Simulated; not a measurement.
**Cd3Ir: a listed cell, distorted in several ways**

Program: an electronic-structure code. Level of theory: DFT PBE, scalar-relativistic, plane waves, PAW. These are calculated values, not measurements.

### 1 The system as given

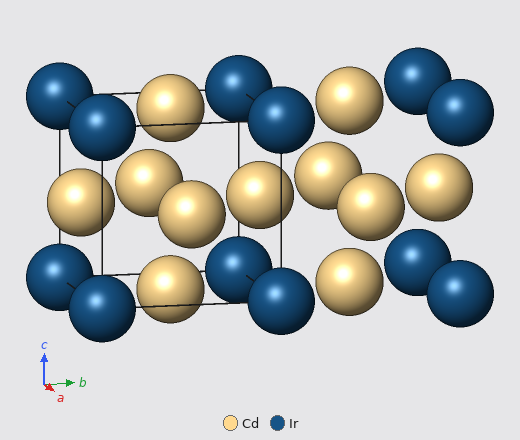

Start, viewed slightly off an axis; cadmium orange, iridium blue. 1×2×1 cells are drawn. Atoms on the faces are drawn again on the opposite ones.

Coordinates:

```xyz
4
Lattice="4.2167 0.0000 0.0000 0.0000 4.2167 0.0000 0.0000 0.0000 4.2167" Properties=species:S:1:pos:R:3 pbc="T T T"
Cd    0.0000    2.1084    2.1084
Cd    2.1084    0.0000    2.1083
Cd    2.1084    2.1083    0.0000
Ir    0.0000    0.0000    0.0000
```

The structure comes from the Materials Project (structure only).

### 2 A distortion of lower symmetry

The change: strain xx, yy, zz, yz, xz, xy = +6.9, +2.9, +2.9, +3.5, +4.0, -4.0 %; atoms moved by 0.25 Å root mean square, at most 0.34 Å.

The input, input.yaml:

```yaml
crystal:
  lattice:
    - [4.5089637542, -0.16866816, 0.16866816]
    - [-0.16866816, 4.3372174003, 0.1490183194]
    - [0.16866816, 0.1490183194, 4.3372174003]
  atoms:
    - { symbol: Cd, position: [0.0, 0.4882085696, 0.4882085696] }
    - { symbol: Cd, position: [0.5810609063, -0.0074155841, 0.5032480791] }
    - { symbol: Cd, position: [0.4189390937, 0.5032480791, -0.0074155841] }
    - { symbol: Ir, position: [0.0, 0.0159589355, 0.0159589355] }
basis:
  ecutwfc: 420
kpoints:
  mp_grid: { grid: [8, 8, 8] }
hamiltonian:
  xc: pbe
scf:
  occupations: { method: gaussian, width: 0.1 }
output:
  forces: true
  stress: true
  eigenvalues: true
```

On the command line:

```bash
$ dft run input.yaml --threads 1 --pin off --max-ram 1331MiB --backend cpu --events-out ev --progress --plain --runs-dir out
```

Q: Estimate wall time and peak memory on 1 thread of an x86-64 CPU, shared host.

About 82 s, with a peak of 0.64 GiB.
